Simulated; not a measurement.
# V_O in Al2O3 (R-3c): charge-transition levels and formation energies

Aim: at which Fermi levels does V_O in Al2O3 (R-3c) change its charge? The model is a cell of 80 host atoms with 1 O taken out.

Main program and level: unnamed code; place-levels on PBEsol runs: charge-transition levels and formation energies with image-charge correction and potential alignment at the atomic sites; PAW set soft_1.

**What experiment says.**

“Multi-petahertz electron interference in Cr:Al2O3 solid-state material” (2018, pmc:5906618) quotes from earlier work for Al2O3, alpha (corundum) (high-purity reference sample): band gap (optical band gap of host from absorption) 8.7 eV [literature value quoted for a high-purity sample; optical absorption edge, temperature …].

### Step 1. Set-up

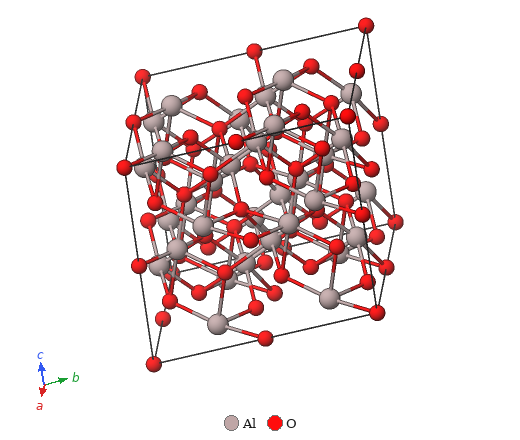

The cell as given, slightly off an axis (aluminium light grey, oxygen red). Bonds to atoms that aren't drawn are left out. Some periodic images of atoms are drawn too.

The cell holds 79 atoms: 32 Al and 47 O. Its edges and angles: a = 10.278 Å, b = 10.278 Å, c = 10.278 Å, α = 55.3°, β = 55.3°, γ = 55.3°. It derives from Al2O3 (space group R-3c). Nearest the centre at fractional (0.625, 0.278, 0.472): Al2 at 1.86 Å, Al41 at 1.86 Å, Al52 at 1.97 Å, Al53 at 1.97 Å, O16 at 2.53 Å, O79 at 2.53 Å, O18 at 2.62 Å, O57 at 2.62 Å.

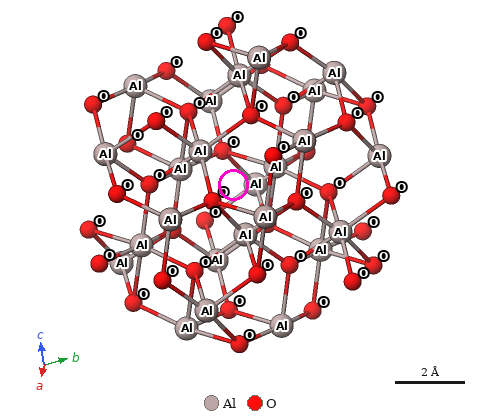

The atoms within 5 Å of the centre. A ring marks the centre wherever it is empty.

As a file:

```xyz
79
Lattice="4.7733 2.7559 8.6752 -4.7733 2.7559 8.6752 0.0000 -5.5117 8.6752" Properties=species:S:1:pos:R:3 pbc="T T T"
Al    0.0000    0.0000    8.4317
Al    0.0000    0.0000   11.0876
Al    0.0000    0.0000    1.9253
Al    0.0000    0.0000    4.5811
O     0.9268   -1.3779    5.4220
O     1.6567    0.1137    7.5908
O    -1.6567   -0.1137    5.4220
O     0.7299    1.4916    5.4220
O    -0.7299   -1.4916    7.5908
O    -0.9268    1.3779    7.5908
Al    0.0000   -2.7559   12.7694
Al    0.0000   -2.7559   15.4252
Al    0.0000   -2.7559    6.2629
Al    0.0000   -2.7559    8.9188
O     0.9268   -4.1338    9.7597
O     1.6567   -2.6422   11.9285
O    -1.6567   -2.8696    9.7597
O     0.7299   -1.2642    9.7597
O    -0.7299   -4.2475   11.9285
O    -0.9268   -1.3779   11.9285
Al   -2.3867    1.3779   12.7694
Al   -2.3867    1.3779   15.4252
Al   -2.3867    1.3779    6.2629
Al   -2.3867    1.3779    8.9188
O    -1.4598    0.0000    9.7597
O    -0.7299    1.4916   11.9285
O    -4.0434    1.2642    9.7597
O    -1.6567    2.8696    9.7597
O    -3.1166   -0.1137   11.9285
O    -3.3135    2.7559   11.9285
Al   -2.3867   -1.3779   17.1070
Al   -2.3867   -1.3779   19.7628
Al   -2.3867   -1.3779   10.6005
Al   -2.3867   -1.3779   13.2564
O    -1.4598   -2.7559   14.0973
O    -0.7299   -1.2642   16.2661
O    -4.0434   -1.4916   14.0973
O    -1.6567    0.1137   14.0973
O    -3.1166   -2.8696   16.2661
O    -3.3135    0.0000   16.2661
Al    2.3867    1.3779   12.7694
Al    2.3867    1.3779   15.4252
Al    2.3867    1.3779    6.2629
Al    2.3867    1.3779    8.9188
O     3.3135    0.0000    9.7597
O     4.0434    1.4916   11.9285
O     0.7299    1.2642    9.7597
O     3.1166    2.8696    9.7597
O     1.4598    2.7559   11.9285
Al    2.3867   -1.3779   17.1070
Al    2.3867   -1.3779   19.7628
Al    2.3867   -1.3779   10.6005
Al    2.3867   -1.3779   13.2564
O     3.3135   -2.7559   14.0973
O     4.0434   -1.2642   16.2661
O     0.7299   -1.4916   14.0973
O     3.1166    0.1137   14.0973
O     1.6567   -2.8696   16.2661
O     1.4598    0.0000   16.2661
Al    0.0000    2.7559   17.1070
Al    0.0000    2.7559   19.7628
Al    0.0000    2.7559   10.6005
Al    0.0000    2.7559   13.2564
O     0.9268    1.3779   14.0973
O     1.6567    2.8696   16.2661
O    -1.6567    2.6422   14.0973
O     0.7299    4.2475   14.0973
O    -0.7299    1.2642   16.2661
O    -0.9268    4.1338   16.2661
Al    0.0000    0.0000   21.4446
Al    0.0000    0.0000   24.1004
Al    0.0000    0.0000   14.9382
Al    0.0000    0.0000   17.5940
O     0.9268   -1.3779   18.4349
O     1.6567    0.1137   20.6037
O    -1.6567   -0.1137   18.4349
O     0.7299    1.4916   18.4349
O    -0.7299   -1.4916   20.6037
O    -0.9268    1.3779   20.6037
```

Screening for the image-charge correction: ε∞ = (3.29, 3.29, 3.26), ε0 = (9.66, 9.66, 11.75), from a response run on this crystal (DFPT, PBEsol) at that run's own cell.

The cell's shortest repeat is 9.5 Å.

### Step 2. Charge states

A transition level is the Fermi level at which two charge states cost the same, so each charge needs its own total energy, at its own relaxed structure.

Each atom starts 0.05 Å or so off its site in a random direction: a symmetric start keeps its symmetry, and would miss off-centre moves and Jahn–Teller distortions. Forces are taken at one point at (¼, ¼, ¼). The cell holds 1 electron more than the neutral one, with a uniform background that keeps it neutral on the whole. The electron count is odd, so at least one spin is unpaired; this run locks the moment at 1 μB.

The sampling was tested on the host first: at the k-points planned (1x1x1 shifted 0.25 0.25 0.25) its energy lies 0.004 eV an atom from the dense-mesh value, under the bound of 0.02 eV set for this test; that bounds the host's error, not the defect's.

One of the inputs; charge, spin and start change from state to state.

Contents of qm1_M1.relax/input.yaml:

```yaml
crystal:
  lattice:
    - [2.38665266, 1.37793456, 4.33762254]
    - [-2.38665266, 1.37793456, 4.33762254]
    - [0.0, -2.75586912, 4.33762254]
  atoms:
    - { symbol: Al, position: [0.6479532, 0.6479532, 0.6479532] }
    - { symbol: Al, position: [0.8520468, 0.8520468, 0.8520468] }
    - { symbol: Al, position: [0.1479532, 0.1479532, 0.1479532] }
    - { symbol: Al, position: [0.3520468, 0.3520468, 0.3520468] }
    - { symbol: O, position: [0.44416831, 0.05583169, 0.75] }
    - { symbol: O, position: [0.94416831, 0.25, 0.55583169] }
    - { symbol: O, position: [0.05583169, 0.75, 0.44416831] }
    - { symbol: O, position: [0.75, 0.44416831, 0.05583169] }
    - { symbol: O, position: [0.25, 0.55583169, 0.94416831] }
    - { symbol: O, position: [0.55583169, 0.94416831, 0.25] }
  supercell: [2, 2, 2]
  defects: [{ vacancy: 48 }]
total_charge: -1
basis:
  ecutwfc: 420
  xc_grid: 2
hamiltonian:
  xc: pbesol
  pseudopotentials: { kind: paw, paw: { folder: soft_1 }, xc_functional: pbe }
kpoints:
  mp_grid: { grid: [1, 1, 1], shift: [0.25, 0.25, 0.25] }
magnetization:
  spin_polarized: true
  initial_magnetization: 1
  spin_locking: { lock_magnetization: hard }
scf:
  occupations: { method: fixed }
  max_iter: 100
output:
  forces: true
  charged_corrections: { epsilon: [3.29, 3.29, 3.26], static_epsilon: [9.66, 9.66, 11.75] }
relax:
  f_tol: 0.02
  max_steps: 80
  random_displacement: { amplitude: 0.05, seed: 6125 }
checkpoint:
  write: "../qm1_M1.relax.run"
  compress: false
  write_wavefunctions: true
  write_every: 100000
```

Command:

```console
$ dft run input.yaml --threads 4 --pin off --max-ram 7536MiB --backend cpu --events-out ev --progress --plain --runs-dir out
```

Defect states can disperse in a cell of this size, so the energy is taken again at a 2×2×2 shifted mesh, on the relaxed structure.

The run of this state that the levels use, under PBEsol:

Contents of qm1_M1.point/input.yaml:

```yaml
crystal:
  checkpoint: "../qm1_M1.relax.run"
  host: checkpoint
total_charge: -1
basis:
  ecutwfc: 420
  xc_grid: 2
hamiltonian:
  xc: pbesol
  pseudopotentials: { kind: paw, paw: { folder: soft_1 }, xc_functional: pbe }
kpoints:
  mp_grid: { grid: [2, 2, 2], shift: [0.5, 0.5, 0.5] }
magnetization:
  spin_polarized: true
  initial_magnetization: 1
  spin_locking: { lock_magnetization: hard }
scf:
  occupations: { method: fermi_dirac, width: 0.01 }
  max_iter: 100
output:
  forces: true
  eigenvalues: true
  charged_corrections:
    epsilon: [3.29, 3.29, 3.26]
    static_epsilon: [9.66, 9.66, 11.75]
    defect_position: [0.625, 0.277916, 0.472084]
  eigenstates: { localisation: true }
  populations: true
  efg: {}
checkpoint:
  read: "../qm1_M1.relax.run"
  write: "../qm1_M1.point.run"
  compress: false
  write_wavefunctions: false
  write_every: 100000
```

Relaxations under PBEsol at one point at (¼, ¼, ¼); times on 4 threads of Arm Neoverse V1, shared host:

```
charge  moment (μB)  occupations    outcome  steps  largest displacement against the far atoms (Å)  time
    −1            1        fixed  converged      5                                            0.11  81 s
     0            0        fixed  converged      5                                            0.10  41 s
    +1            1        fixed  converged      5                                            0.11  87 s
    +2            0        fixed  converged      6                                            0.29  49 s
```

Single points under PBEsol at a 2×2×2 shifted mesh; times on 4 threads of Arm Neoverse V1, shared host:

```csv
charge,moment (μB),occupations,outcome,time
−1,1,fermi-dirac,converged,2.4 min
0,0,fermi-dirac,converged,64 s
+1,1,fermi-dirac,converged,2.5 min
+2,0,fermi-dirac,converged,61 s
```

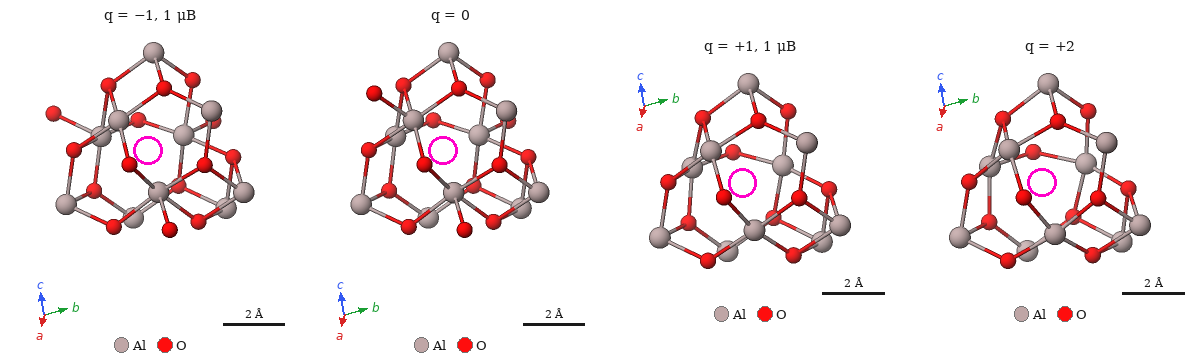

The structures near the centre after relaxation with PBEsol, by charge. A ring marks the centre wherever it is empty.

Distances (Å) from the ideal centre to the nearest atoms after relaxation with PBEsol:

| charge | moment (μB) | 1. | 2. | 3. | 4. | 5. | 6. |
| --- | --- | --- | --- | --- | --- | --- | --- |
| −1 | 1 | Al 1.75 | Al 1.76 | Al 1.97 | Al 1.98 | O 2.51 | O 2.51 |
| 0 | 0 | Al 1.76 | Al 1.77 | Al 1.98 | Al 1.99 | O 2.50 | O 2.51 |
| +1 | 1 | Al 1.97 | Al 1.98 | Al 2.07 | Al 2.08 | O 2.46 | O 2.47 |
| +2 | 0 | Al 2.14 | Al 2.15 | Al 2.16 | Al 2.16 | O 2.42 | O 2.43 |

### Step 3. Placing the levels, PBEsol

A charged cell interacts with its images and the background, and its potential has another zero than the host's. place-levels removes the first by a point-charge model, screened by the static dielectric constant since the ions have relaxed around the charge, and the second by comparing potentials at atoms far from the defect.

The host is a run of the defect-free crystal in the same cutoffs, grids and k-points, so that basis and sampling errors cancel in part in the differences. The host is run in a cell of 10 atoms on a matching mesh. Its band edges are searched through the zone by a band path, so the gap is smaller than, or equal to, that on the mesh. Chemical potentials are energies per atom of O (O2 molecule), run with the same functional and cutoff.

Contents of levels.point.yaml:

```yaml
host:
  run: host.point.run
states: [qm1_M1.point.run, q0.point.run, qp1_M1.point.run, qp2.point.run]
geometry_from:
  qm1_M1.point.run: qm1_M1.relax.run
  q0.point.run: q0.relax.run
  qp1_M1.point.run: qp1_M1.relax.run
  qp2.point.run: qp2.relax.run
  host.point.run: host.relax.run
chemical_potentials:
  O:
    energy: -558.291301
    dataset: <sha256 of the dataset>
epsilon: [3.29, 3.29, 3.26]
static_epsilon: [9.66, 9.66, 11.75]
vertical:
  - { from: qm1_M1.point.run, to: qm1_M1.point_neutral.run }
  - { from: qp1_M1.point.run, to: qp1_M1.point_neutral.run }
  - { from: qp2.point.run, to: qp2.point_neutral.run }
```

Command:

```console
$ dft place-levels levels.point.yaml -- --threads 4 --pin off --max-ram 7536MiB
```

Numbers of over 12 decimals in the logs are rounded to 6 here.

What it wrote:

```text
[... repeated set-up lines and file paths are left out, and long positions are rounded to six places ...]
(+2/+1) 2.344 eV above the valence edge, 3.694 eV under the conduction edge
(+1/0) 2.806 eV above the valence edge, 3.233 eV under the conduction edge
(0/-1) 6.038 eV above the valence edge (+6.920 eV without the band-filling correction), 0.000 eV under the conduction edge
formation energy of charge +2: +1.774 eV with the Fermi level at the valence edge
formation energy of charge +1: +4.118 eV with the Fermi level at the valence edge
formation energy of charge 0: +6.923 eV with the Fermi level at the valence edge
formation energy of charge -1: +12.961 eV with the Fermi level at the valence edge
vertical -1 to 0: no energy, since no alignment is typed
  the change from vertical[0].from (qm1_M1.point.run) to vertical[0].to (qm1_M1.point_neutral.run): by its potential at epsilon [3.29, 3.29, 3.26] it stands at 0.626 0.273 0.478, with an rms radius of about 3.7 Å (2.3 2.0 2.0 Å across the planes of the cell's [...]
vertical +1 to 0: no energy, since no alignment is typed
  the change from vertical[1].from (qp1_M1.point.run) to vertical[1].to (qp1_M1.point_neutral.run): by its potential at epsilon [3.29, 3.29, 3.26] it stands at 0.624 0.282 0.468, with an rms radius of about 1.5 Å (0.9 0.9 0.9 Å across the planes of the cell's [...]
vertical +2 to 0: no energy, since no alignment is typed
  the change from vertical[2].from (qp2.point.run) to vertical[2].to (qp2.point_neutral.run): by its potential at epsilon [3.29, 3.29, 3.26] it stands at 0.624 0.285 0.466, with an rms radius of about 1.9 Å (1.1 1.1 1.1 Å across the planes of the cell's [...]
  edges by pbesol, gap 6.038 eV; the host is sampled to repeats of 19.09 Å
  the defect's cells are sampled to repeats of 19.09 Å, like sampling
  charge +2: -43286.1089 eV with its correction of +0.604 eV, at epsilon [9.66, 9.66, 11.75], aligned at sites: -0.1557 eV, mean over 29 atomic sites at or beyond 4.77 Å from the defect at [0.6250, 0.2779, 0.4721], with +0.000000 for the charge's moments and [...]
  charge +1: -43276.2597 eV with its correction of +0.090 eV, at epsilon [9.66, 9.66, 11.75], aligned at sites: -0.1385 eV, mean over 29 atomic sites at or beyond 4.77 Å from the defect at [0.6250, 0.2779, 0.4721], with +0.000000 for the charge's moments and [...]
  charge 0: +0.000 eV for its dipole among its images, +0.002 omitted
  charge -1: -43251.5240 eV with its correction of +0.312 eV, at epsilon [9.66, 9.66, 11.75], aligned at sites: -0.0830 eV, mean over 29 atomic sites at or beyond 4.77 Å from the defect at [0.6250, 0.2779, 0.4721], with +0.007938 for the charge's moments and [...]
  of states[3] (qp2.point.run): it parts from the run that its charge is read beside by 2 carriers, of which the mean alone is read, by its potential at epsilon [3.29, 3.29, 3.26], taken for that of held ions (one typed too small widens it): that is narrow, [...]
  of states[0] (qm1_M1.point.run): it parts from the run at its places by a charge that spreads by about 2.3 Å along one vector (1.4 Å or more is wide), by its potential at epsilon [3.29, 3.29, 3.26], taken for that of held ions (one typed too small widens [...]
  of vertical[0].from (qm1_M1.point.run): its moments are held at its close (magnetization.spin_locking), by a field of 0.202 eV a Bohr magneton, and its energy and levels are of the state that this holds: a run that lets them go can end lower; [...]
  of vertical[2].from (qp2.point.run): its displacements don't fall off away from the defect: farther atoms stand 0.016 Å off the host's places. [...]
  of vertical[2].to (qp2.point_neutral.run): its displacements don't fall off away from the defect: farther atoms stand 0.016 Å off the host's places. [...]
```

The job ended after 0.45 s (4 threads of Arm Neoverse V1, shared host).

Under PBEsol the gap is 6.04 eV, (+2/+1) 2.34, (+1/0) 2.81, (0/−1) 6.04 (with band filling) eV.

Levels between the charges placed, in eV above the valence top:

```csv
,gap (eV),(+2/+1),(+1/0),(0/−1)
PBEsol,6.04,2.34,2.81,6.04
```

Corrections by state:

| charge | moment (μB) | image terms and alignment (eV) | band filling (eV) | ε used | over the lowest of its charge, as the program ranks them, band filling apart (eV) |
| --- | --- | --- | --- | --- | --- |
| +2 | 0.0 | 0.604 | - | principal values (9.66, 9.66, 11.75) | 0.000 |
| +1 | 1.0 | 0.090 | - | principal values (9.66, 9.66, 11.75) | 0.000 |
| 0 | 0.0 | 0.000 | - | - | 0.000 |
| −1 | 1.0 | 0.312 | -0.881 | principal values (9.66, 9.66, 11.75) | 0.000 |

The charged structures listed were also run neutral, and place-levels reads from each pair, by the potential or the spins, how wide the charge is by which they differ; that can be the carrier of either run.

| charge | rms radius (Å) | spread where it is widest against the cell (Å) | wide from (Å) | reading |
| --- | --- | --- | --- | --- |
| +2 | 1.9 | 1.11 | 1.36 | narrow |
| +1 | 1.5 | 0.92 | 1.36 | narrow |
| −1 | 3.7 | 2.28 | 1.36 | wide |

The neutral runs of these pairs need not share the spin of the lowest neutral state, and very wide values only mean spread over the cell.

From the program's caveats on the states, each cut to its opening words:

- charge +2: it parts from the run that its charge is read beside by 2 carriers, of which the mean alone is read, by its potential at epsilon [3.29, 3.29, 3.26], taken for [...]
- charge +2: its displacements don't fall off away from the defect: farther atoms stand 0.016 Å off the host's places
- charge −1 (1 μB): it parts from the run at its places by a charge that spreads by about 2.3 Å along one vector (1.4 Å or more is wide), by its potential at epsilon [3.29, 3.29, [...]
- charge −1 (1 μB): a band-filling correction moves a carrier to the host's band edge, which changes its energy by -0.881 eV
- charge −1 (1 μB): the host's ions (past the first shell or, of a walk that freed a part, those that it held) aren't shown at rest: they stand up to 0.027 Å off their sites, 0.08 [...]
- charge −1 (1 μB): its moments are held at its close (magnetization.spin_locking), by a field of 0.202 eV a Bohr magneton, and its energy and levels are of the state that this [...]

Chemical potentials of the elements' reference phases, run alike. Formation energy by charge state (elemental references; gap 6.04 eV):

| charge | at valence top (eV) | at conduction bottom (eV) | correction included (eV) |
| --- | --- | --- | --- |
| +2 | 1.77 | 13.85 | 0.60 |
| +1 | 4.12 | 10.16 | 0.09 |
| 0 | 6.92 | 6.92 | 0.00 |
| −1 | 12.96 | 6.92 | -0.57 |

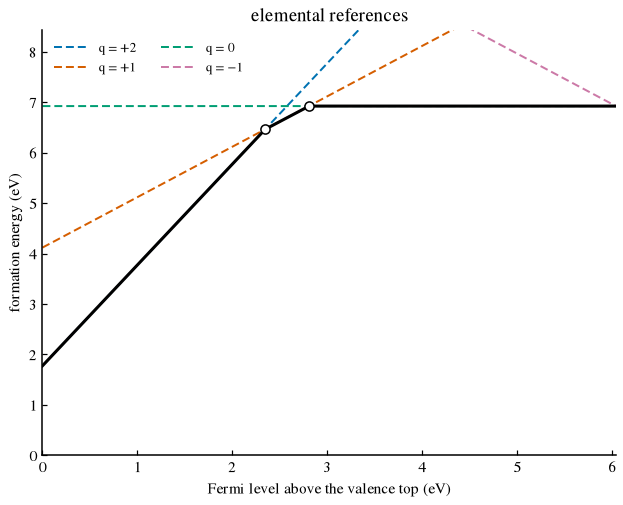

Formation energy against Fermi level; the thick line follows the lowest charge state and circles mark the transition levels.

The charge transition levels (eV, zero at the valence-band top of the host):

```csv
,conduction bottom,valence top
V_O,6.04,0.00
```

|  | level | energy (eV) |
| --- | --- | --- |
| V_O | (+2/+1) | 2.34 |
| V_O | (+1/0) | 2.81 |
| V_O | (0/−1) | 6.04 |

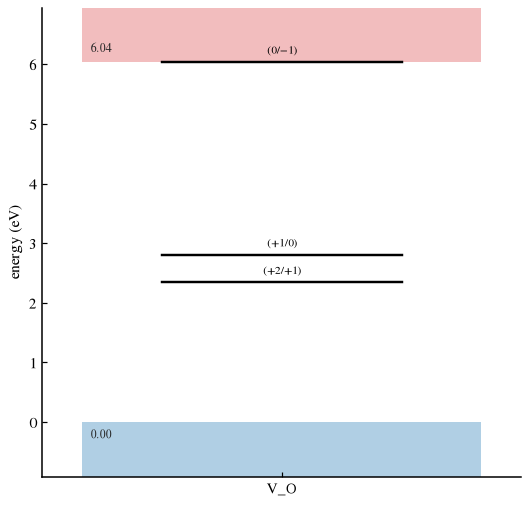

Charge transition levels. Shaded: valence and conduction bands.

[end of part 1 of 2]

[Logs are printed without paths, hosts, clocks, repeated set-up lines and the standing remarks that a program may print on its own settings, such as how far it seeks lower states.]

[Hosts, paths, dates, database ids (printed as entryN), source tags and the programs' standing remarks are cut or masked in the printed files.]

[Where a table of states has a column of steps, it counts the stored structures, which are thinned; the runs took as many ionic steps or more.]

[A defect's name tells the site on which it was built; relaxed atoms can leave that site.]

[For some hosts the program warned that the k-mesh of the response run may be too coarse for force constants and the static dielectric constant; such warnings are not shown here.]
